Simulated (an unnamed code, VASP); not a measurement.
# YSb in two plane-wave programs

One calculation is typed for both programs; each brings its own data sets and cutoff. How far apart do they land?

Program: the unnamed code. Level of theory: plane waves, with VASP 6.6.1 beside it; band structure at LDA, band structure at LDA, spin-orbit coupling and band structure at r2SCAN, spin-orbit coupling. Results are calculated unless marked as measured.

**1. The structure**

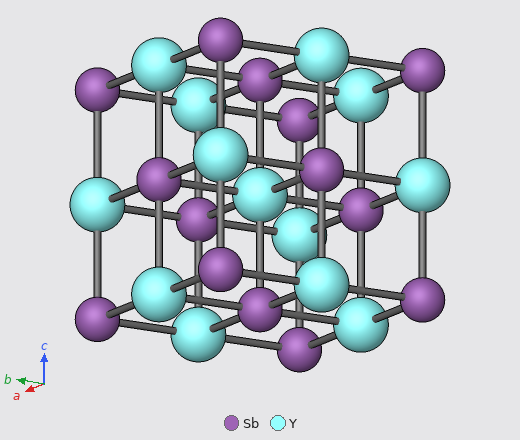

The cell as given, from a free direction (antimony purple, yttrium light teal). This picture shows the conventional cell, with its axes. Some periodic images of atoms are drawn too.

Coordinates:

```cif
data_structure
_symmetry_space_group_name_H-M 'Fm-3m'
_symmetry_Int_Tables_number 225
_cell_length_a 6.0627
_cell_length_b 6.0627
_cell_length_c 6.0627
_cell_angle_alpha 90.000
_cell_angle_beta 90.000
_cell_angle_gamma 90.000
_cell_volume 222.84
loop_
_atom_site_label
_atom_site_type_symbol
_atom_site_symmetry_multiplicity
_atom_site_Wyckoff_symbol
_atom_site_fract_x
_atom_site_fract_y
_atom_site_fract_z
_atom_site_occupancy
Sb1 Sb 4 a 0.00000 0.00000 0.00000 1
Y1 Y 4 b 0.50000 0.00000 0.00000 1
```

**2. The unnamed code: band structure, LDA**

The unnamed code runs on its default PAW (the set named soft_2) files.

Levels along a path test the potential and the projectors away from the mesh points.

File input.yaml:

```yaml
crystal:
  lattice:
    - [0.0, 3.0313417579, 3.0313417579]
    - [3.0313417579, 0.0, 3.0313417579]
    - [3.0313417579, 3.0313417579, 0.0]
  atoms:
    - { symbol: Sb, position: [0.0, 0.0, 0.0] }
    - { symbol: "Y", position: [0.5, 0.5, 0.5] }
hamiltonian:
  xc: lda
  pseudopotentials: { kind: paw }
kpoints:
  mp_grid: { grid: [6, 6, 6] }
  band_path:
    path:
      - [0.0, 0.0, 0.0]
      - [0.16667, 0.0, 0.16667]
      - [0.33333, 0.0, 0.33333]
      - [0.5, 0.0, 0.5]
      - [0.5, 0.08333, 0.58333]
      - [0.5, 0.19444, 0.69444]
      - [0.5, 0.25, 0.75]
      - [0.45833, 0.29167, 0.75]
      - [0.40278, 0.34722, 0.75]
      - [0.375, 0.375, 0.75]
      - [0.20833, 0.20833, 0.41667]
      - [0.08333, 0.08333, 0.16667]
      - [0.0, 0.0, 0.0]
      - [0.22222, 0.22222, 0.22222]
      - [0.38889, 0.38889, 0.38889]
      - [0.51389, 0.47222, 0.51389]
      - [0.55556, 0.38889, 0.55556]
      - [0.61111, 0.27778, 0.61111]
      - [0.61111, 0.25, 0.63889]
      - [0.56944, 0.25, 0.68056]
      - [0.51389, 0.25, 0.73611]
      - [0.5, 0.27778, 0.72222]
      - [0.5, 0.38889, 0.61111]
      - [0.5, 0.47222, 0.52778]
      - [0.48611, 0.48611, 0.52778]
      - [0.43056, 0.43056, 0.63889]
      - [0.38889, 0.38889, 0.72222]
      - [0.59722, 0.19444, 0.59722]
      - [0.55556, 0.11111, 0.55556]
      - [0.5, 0.0, 0.5]
    npoints: 1
scf:
  occupations: { method: gaussian, width: 0.03 }
  n_extra_bands: 7
output:
  forces: true
  stress: true
  eigenvalues: true
```

The run is started by

```
dft run input.yaml --threads 2 --pin off --max-ram 4608MiB --backend cpu --events-out ev --progress --plain --runs-dir out
```

Numbers of over 12 decimals in the logs are rounded to 6 here.

The program printed:

```text
scf.n_extra_bands = 7 over 13 filled bands (N_el = 26.0): the run solves 20 bands
Engine: dft, x86_64-unknown-linux-gnu
Pseudopotentials: kind: paw
Pseudopotential: Sb, paw, valence charge 15, recommended cutoff 420 eV (normal), Sb.paw
Pseudopotential: Y, paw, valence charge 11, recommended cutoff 420 eV (normal), Y.paw
Functional definition: SPW92
  exchange = slater_x
  correlation = pw_c
Crystal: 2 atoms, lattice volume = 55.710 Å³
Basis set: ecut = 420 eV, 1067 PW (Γ)
Bands: 20, of which v1, the nominal top of the filled ones, is band 13 counted from 1 (12 counted from 0)
Symmetry: 48 space group operations
Space group: Fm-3m (ITA 225), of the structure as read, at distance tolerance 3.8e-5 Å
k-points: 16 of 216
Non-local potential: Sb, projectors of the file, l = 0: 2, l = 1: 2, l = 2: 2, l = 3: 2
Non-local potential: Y, projectors of the file, l = 0: 3, l = 1: 2, l = 2: 2, l = 3: 1
PAW form: soft (Blöchl's): semilocal exchange-correlation on the pseudo side does not see the compensation charge
PAW frozen core: Sb, regenerated for the run's functional, and the local potential with it (the file was generated under x = pbe(κ = 0.804, μ = 0.219515), c = pbe(β = 0.066725))
PAW frozen core: Y, regenerated for the run's functional, and the local potential with it (the file was generated under x = pbe(κ = 0.804, μ = 0.219515), c = pbe(β = 0.066725))
PAW one-centre angular grid: Sb, 590 points (default); XC on 64 Gauss nodes
PAW one-centre angular grid: Y, 590 points (default); XC on 64 Gauss nodes
Initial density: superposition of atomic densities (neutral atoms: chi_scale 0, normalization atom), corrected by the library's trained network
Initial wavefunctions: pseudopotential atomic-orbital guess
Functional: x = slater, c = lda
SCF iter   1: F=—  HF=-10083.859761 eV  |F-HF|=—  |Δ(HF+E_count)|=         —  Δρ=5.75e-3  dr2=7.04e-3  ethr=1.77e-3  ⟨swp⟩=6.0  Hψ=1658  notcnv=0
preconditioner: auto → none  [insulator: Δε(μ)=0.770 eV  Ē_g=8.195 eV  σ=0.030 eV  W_gap=0.61  n_scr=14 (ndim 8)  ℏωp=14.1 eV  f_vac=0.000  D(μ)=2.78/eV (n_scr^D=26)  ε∞_Penn≈3.9]
SCF iter   2: F=—  HF=-10083.856696 eV  |F-HF|=—  |Δ(HF+E_count)|=   3.07e-3  Δρ=2.63e-3  dr2=1.35e-3  ethr=2.71e-5  ⟨swp⟩=1.8  Hψ=501  notcnv=0  defer=5
SCF iter   3: F=—  HF=-10083.856414 eV  |F-HF|=—  |Δ(HF+E_count)|=   2.82e-4  Δρ=3.04e-4  dr2=4.09e-5  ethr=5.18e-6  ⟨swp⟩=2.0  Hψ=406  notcnv=0  defer=5
SCF iter   4: F=—  HF=-10083.856395 eV  |F-HF|=—  |Δ(HF+E_count)|=   1.89e-5  Δρ=6.43e-5  dr2=1.75e-6  ethr=1.57e-7  ⟨swp⟩=2.0  Hψ=485  notcnv=0  defer=5
SCF iter   5: F=—  HF=-10083.856396 eV  |F-HF|=—  |Δ(HF+E_count)|=   2.79e-7  Δρ=3.82e-5  dr2=7.67e-7  ethr=6.72e-9  ⟨swp⟩=1.5  Hψ=400  notcnv=0  defer=5
SCF iter   6: F=—  HF=-10083.856395 eV  |F-HF|=—  |Δ(HF+E_count)|=   2.50e-7  Δρ=1.55e-5  dr2=1.31e-7  ethr=2.95e-9  ⟨swp⟩=2.2  Hψ=481  notcnv=0  defer=5
SCF iter   7: F=-10083.856395 eV  HF=-10083.856395 eV  |F-HF|=7.38e-9  |Δ(HF+E_count)|=   5.94e-8  Δρ=3.51e-6  dr2=6.85e-9  ethr=3.85e-10  ⟨swp⟩=8.4  Hψ=1180  notcnv=0
SCF 1 converged in 7 iterations: F = -10083.856395 eV  dr2 = 6.85e-9
  greatest PAW one-centre occupation: 0.998 electrons in one spin orbital (limit 2), on the Sb atom at site 0 (counted from 0), in its partial waves of l = 2
NSCF: frozen V_eff on 30 k-points
SCF converged after 7 iterations
Free energy (F): -10083.856395 eV
Harris-Foulkes:  -10083.856395 eV  (|F-HF|=7.38e-9)
Internal energy: -10083.855326 eV  (E = F + TS)
E sigma→0 (E₀):  -10083.855861 eV
Entropy (-TS):   -0.001069 eV (-0.535 meV/atom)
Fermi energy:    10.311814 eV
--- Per-component energies (eV) ---
  E_band       = -256.041557
  E_kinetic    = 517.181261
  E_local      = -2155.143053  (includes V_loc(G=0)·N_el)
  E_nonlocal   = 421.369749
  E_hartree    = 907.021471
  E_xc         = -311.446540
  E_vxc        = -298.368479  (∫ρ·V_xc dr)
  E_paw        = -7152.758427  (= ΣΔE_a)
  E_vpaw       = -555.127694  (= ΣTr[D̂ρ^β])
  E_aug_tail   = -0.000001  (compensation charges beyond the density's cutoff)
  E_ewald      = -2310.968196
  E_core_change = 0.888409  (= ΣΔE_core)
  E_smearing   = -0.001069  (= −TS)
  E_closure    = -0.000000  (closes the sum)
  Σ components = -10083.856395   (vs F -10083.856395, Δ=0.00e0)
--- Forces (eV/Å), atoms counted from 1 ---
  atom   1  Sb    -0.00000000    -0.00000000    -0.00000000
  atom   2  Y      0.00000000    -0.00000000    -0.00000000
  max |Σ_I F_I| component: 3.33e-29 eV/Å
--- Stress (GPa, compression-positive) ---
       -0.153977       0.000000      -0.000000
        0.000000      -0.153977       0.000000
       -0.000000      -0.000000      -0.153977
  P = ⅓ Tr σ = -0.1540 GPa (-1.540 kbar)
--- Band table (eV; the first three rows and the last of 16) ---
  k-point 0: bands = [... 9 lower, 0.4074, 11.3820, 11.3820, 11.3820, 11.6026, 11.6026, 11.6026, 12.3228, ... 3 higher]
  k-point 1: bands = [... 9 lower, 0.7195, 9.3018, 10.0527, 10.0527, 12.0260, 12.0260, 12.2452, 14.0299, ... 3 higher]
  k-point 2: bands = [... 9 lower, 1.4926, 7.1575, 9.0164, 9.0164, 12.7399, 12.8785, 12.8785, 15.8818, ... 3 higher]
  k-point 15: bands = [... 9 lower, 1.8130, 7.8011, 8.5067, 8.5478, 11.9257, 13.4838, 13.7353, 14.2620, ... 3 higher]
```

It took 1 s on 2 threads of Intel Xeon Platinum 8375C at 2.90GHz (Ice Lake), shared host; peak memory 0.37 GiB; 1.8 s of CPU time.

Reading the cycles: dr2 is the Hartree energy of the density residual (eV), the measure of convergence; HF is the Harris–Foulkes estimate of the energy, which meets the free energy F at convergence.

**3. VASP: band structure, LDA**

The same cell, functional (in two slightly different forms), mesh and smearing now go to VASP, with its own data sets and cutoff.

Lines of VASP's logs that name or quote its potential files are left out.

File INCAR:

```
SYSTEM = YSb
PREC = Accurate
ENCUT = 350
EDIFF = 1E-06
NELM = 100
ISMEAR = 0
SIGMA = 0.03
LREAL = .FALSE.
ALGO = Normal
GGA = CA
NBANDS = 20
LORBIT = 11
LWAVE = .FALSE.
LCHARG = .FALSE.
KPAR = 4
LASPH = .TRUE.
```

File POSCAR:

```
YSb
1.0
    0.0000000000      3.0313417579      3.0313417579
    3.0313417579      0.0000000000      3.0313417579
    3.0313417579      3.0313417579      0.0000000000
Sb Y
1 1
Direct
    0.0000000000      0.0000000000      0.0000000000
    0.5000000000      0.5000000000      0.5000000000
```

File KPOINTS:

```
Automatic mesh
0
Gamma
6 6 6
0 0 0
```

File KPOINTS_OPT:

```
Line mode
10
Line-mode
Reciprocal
  0.00000000   0.00000000   0.00000000 GAMMA
  0.50000000   0.00000000   0.50000000 X

  0.50000000   0.00000000   0.50000000 X
  0.50000000   0.25000000   0.75000000 W

  0.50000000   0.25000000   0.75000000 W
  0.37500000   0.37500000   0.75000000 K

  0.37500000   0.37500000   0.75000000 K
  0.00000000   0.00000000   0.00000000 GAMMA

  0.00000000   0.00000000   0.00000000 GAMMA
  0.50000000   0.50000000   0.50000000 L

  0.50000000   0.50000000   0.50000000 L
  0.62500000   0.25000000   0.62500000 U

  0.62500000   0.25000000   0.62500000 U
  0.50000000   0.25000000   0.75000000 W

  0.50000000   0.25000000   0.75000000 W
  0.50000000   0.50000000   0.50000000 L

  0.50000000   0.50000000   0.50000000 L
  0.37500000   0.37500000   0.75000000 K

  0.62500000   0.25000000   0.62500000 U
  0.50000000   0.00000000   0.50000000 X
```

The projector-augmented-wave data sets are Sb and Y_sv (LDA family, release 64).

The run is started by

```
mpirun -np 4 vasp_std
```

The program printed:

```text
[banner, memory and clock lines left out]
running    4 mpi-ranks, on    1 nodes
 distrk:  each k-point on    1 cores,    4 groups
 distr:  one band on    1 cores,    1 groups

 POSCAR found type information on POSCAR SbY
 POSCAR found :  2 types and       2 ions
 LDA part: xc-table for (Slater(with rela. corr.)+CA(PZ))
 , standard interpolation
 POSCAR, INCAR and KPOINTS ok, starting setup
 FFT: planning ... GRIDC
 FFT: planning ... GRID_SOFT
 FFT: planning ... GRID
 WAVECAR not read
 entering main loop
       N       E                     dE             d eps       ncg     rms          rms(c)
DAV:   1     0.460741353722E+02    0.46074E+02   -0.52313E+03   648   0.520E+02
DAV:   2    -0.115437027290E+02   -0.57618E+02   -0.54962E+02   848   0.148E+02
DAV:   3    -0.149173077870E+02   -0.33736E+01   -0.33222E+01   920   0.253E+01
DAV:   4    -0.150019408324E+02   -0.84633E-01   -0.84499E-01   784   0.381E+00
DAV:   5    -0.150038092453E+02   -0.18684E-02   -0.18683E-02   780   0.528E-01    0.279E+01
DAV:   6    -0.143004763281E+02    0.70333E+00   -0.37333E-01   676   0.400E+00    0.197E+01
DAV:   7    -0.142637518579E+02    0.36724E-01   -0.29585E-01   828   0.335E+00    0.323E+00
DAV:   8    -0.142251707476E+02    0.38581E-01   -0.10883E-01   668   0.216E+00    0.706E-01
DAV:   9    -0.142225346806E+02    0.26361E-02   -0.96514E-03   716   0.592E-01    0.284E-01
DAV:  10    -0.142223441418E+02    0.19054E-03   -0.63326E-04   796   0.126E-01    0.447E-01
DAV:  11    -0.142221062577E+02    0.23788E-03   -0.14418E-04   688   0.921E-02    0.177E-01
DAV:  12    -0.142220832749E+02    0.22983E-04   -0.75004E-05   744   0.514E-02    0.140E-01
DAV:  13    -0.142220806151E+02    0.26598E-05   -0.69833E-06   740   0.133E-02    0.133E-01
DAV:  14    -0.142220808233E+02   -0.20826E-06   -0.22439E-07   412   0.288E-03
   1 F= -.14222081E+02 E0= -.14221602E+02  d E =-.958429E-03
 Start KPOINTS_OPT (optional k-point list driver)
k-point batch [1-16\100]
       N       E                     dE             ncg
DAV:   1    -0.156901792034E+04   -0.65395E+04      656
DAV:   2    -0.247548144619E+04   -0.90646E+03      876
DAV:   3    -0.252499992576E+04   -0.49518E+02      924
DAV:   4    -0.252619669427E+04   -0.11968E+01      820
DAV:   5    -0.252621619372E+04   -0.19499E-01      800
DAV:   6    -0.252621679011E+04   -0.59639E-03      840
DAV:   7    -0.252621681280E+04   -0.22691E-04      764
DAV:   8    -0.252621681415E+04   -0.13489E-05      632
DAV:   9    -0.252621681420E+04   -0.50400E-07      468
[...]
k-point batch [97-100\100]
       N       E                     dE             ncg
DAV:   1     0.470706366957E+04   -0.21636E+04      176
DAV:   2     0.450082735850E+04   -0.20624E+03      224
DAV:   3     0.448859495553E+04   -0.12232E+02      240
DAV:   4     0.448842195260E+04   -0.17300E+00      188
DAV:   5     0.448841778378E+04   -0.41688E-02      204
DAV:   6     0.448841756606E+04   -0.21772E-03      208
DAV:   7     0.448841756177E+04   -0.42820E-05      216
DAV:   8     0.448841756164E+04   -0.13824E-06      156
```

OUTCAR, selected parts (step 3):

```text
ion  position               nearest neighbor table
   1  0.000  0.000  0.000-   2 3.03   2 3.03   2 3.03   2 3.03   2 3.03   2 3.03
   2  0.500  0.500  0.500-   1 3.03   1 3.03   1 3.03   1 3.03   1 3.03   1 3.03

  LATTYP: Found a face centered cubic cell.
 ALAT       =     6.0626835158

 Subroutine GETGRP returns: Found 48 space group operations
 (whereof 48 operations were pure point group operations)

The static configuration has the point symmetry O_h .

 Found     16 irreducible k-points:

   k-points           NKPTS =     16   k-points in BZ     NKDIM =     16   number of bands    NBANDS=     20

   dimension x,y,z NGX =    28 NGY =   28 NGZ =   28
   dimension x,y,z NGXF=    56 NGYF=   56 NGZF=   56

   ENCUT  =  350.0 eV  25.72 Ry    5.07 a.u.   6.54  6.54  6.54*2*pi/ulx,y,z

   NELECT =      16.0000    total number of electrons

 k-points in reciprocal lattice and weights: Automatic mesh
   0.00000000  0.00000000  0.00000000       0.005
   0.16666667  0.00000000  0.00000000       0.037
   0.33333333  0.00000000  0.00000000       0.037
   0.50000000  0.00000000  0.00000000       0.019
   0.16666667  0.16666667  0.00000000       0.028
   0.33333333  0.16666667  0.00000000       0.111
   0.50000000  0.16666667  0.00000000       0.111
  -0.33333333  0.16666667  0.00000000       0.111
  -0.16666667  0.16666667  0.00000000       0.056
[...]
-0.33333333  0.33333333  0.16666667       0.111
  -0.33333333  0.50000000  0.16666667       0.056

 average (electrostatic) potential at core
       1 -86.9906       2 -35.0746

 E-fermi :   5.2495

 k-point     1 :       0.0000    0.0000    0.0000
  band No.  band energies     occupation
      1     -36.9385      2.00000
      2     -17.0461      2.00000
      3     -17.0461      2.00000
      4     -17.0461      2.00000
      5      -4.6230      2.00000
      6       6.3346      0.00000
      7       6.3346      0.00000
      8       6.3346      0.00000
      9       6.5212      0.00000
     10       6.5212      0.00000
    ...

 k-point     2 :       0.1667    0.0000    0.0000
  band No.  band energies     occupation
    ...
      4     -17.0472      2.00000
      5      -4.3071      2.00000
      6       4.2441      2.00000
      7       4.9892      2.00000
      8       4.9892      2.00000
      9       6.9448      0.00000
     10       6.9448      0.00000
     11       7.1768      0.00000
     12       8.9598      0.00000
     13       8.9598      0.00000
    ...

 k-point     3 :       0.3333    0.0000    0.0000
  band No.  band energies     occupation
    ...
      4     -17.0496      2.00000
      5      -3.5227      2.00000
      6       2.0932      2.00000
      7       3.9497      2.00000
      8       3.9497      2.00000
      9       7.6691      0.00000
     10       7.7956      0.00000
     11       7.7956      0.00000
     12      10.8123      0.00000
     13      11.1799      0.00000
    ...

  Total        0.0404898      0.0404898      0.0404898      0.0000000      0.0000000     -0.0000000
  in kB        1.1644517      1.1644517      1.1644517      0.0000000      0.0000000     -0.0000000
  external PRESSURE =       1.1644517 kB  Pullay stress =       0.0000000 kB

  energy-cutoff  :      350.00
  volume of cell :       55.71
      direct lattice vectors                 reciprocal lattice vectors
     0.000000000  3.031341758  3.031341758    -0.164943461  0.164943461  0.164943461
     3.031341758  0.000000000  3.031341758     0.164943461 -0.164943461  0.164943461
     3.031341758  3.031341758  0.000000000     0.164943461  0.164943461 -0.164943461

 POSITION                                       TOTAL-FORCE (eV/Angst)
 -----------------------------------------------------------------------------------
      0.00000      0.00000      0.00000         0.000000     -0.000000     -0.000000
      3.03134      3.03134      3.03134         0.000000      0.000000      0.000000
 -----------------------------------------------------------------------------------
    total drift:                                0.000000      0.000000      0.000000

  FREE ENERGIE OF THE ION-ELECTRON SYSTEM (eV)
  ---------------------------------------------------
  free  energy   TOTEN  =       -14.2220808233 eV

  energy  without entropy=      -14.2211223943  energy(sigma->0) =      -14.22160161

 total charge
# of ion       s       p       d       f       tot
--------------------------------------------------
    1        1.127   1.482   0.017   0.000   2.625
    2        2.177   6.340   1.028   0.030   9.575
--------------------------------------------------
tot          3.303   7.821   1.045   0.030  12.200

[... 3 further parts left out ...]
```

The run ends at a pressure of 0.12 GPa.

**4. Side by side**

Known differences besides the PAW data sets themselves: the two LDA forms differ slightly; the data sets hold 26 valence electrons in the unnamed code (default PAW (the set named soft_2) files) and 16 in VASP; the cutoff is 420 eV in the unnamed code and 350 eV in VASP; the unnamed code makes its cores anew for this functional, VASP keeps those of its LDA data sets. Total energies have different zeros and are not compared.

The two programs side by side:

```csv
quantity,unnamed code,VASP,difference
pressure (GPa),-0.15,0.12,-0.27
```

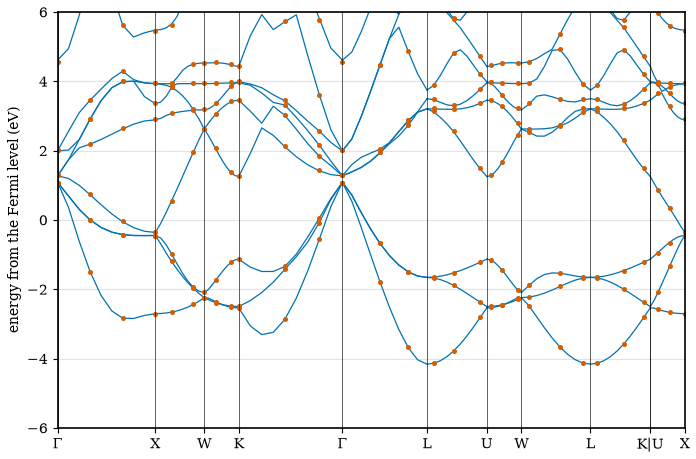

Bands from VASP (lines) and levels from the unnamed code (dots). Dots without a line are higher empty bands that the VASP plot leaves out.

Levels from 3 eV below to 2 eV above the Fermi level differ by 9 meV r.m.s. and 20 meV at most; each VASP level is matched to the nearest of the unnamed code, which flatters the figure a little.

(Continued in part 2 of 2.)

[Lines on the potential files, build, host, timing and source positions are cut from VASP's logs without a mark.]

[Logs are printed without paths, hosts, clocks, repeated set-up lines and the standing remarks that a program may print on its own settings, such as how far it seeks lower states.]

[Hosts, paths, dates, database ids (printed as entryN), source tags and the programs' standing remarks are cut or masked in the printed files.]
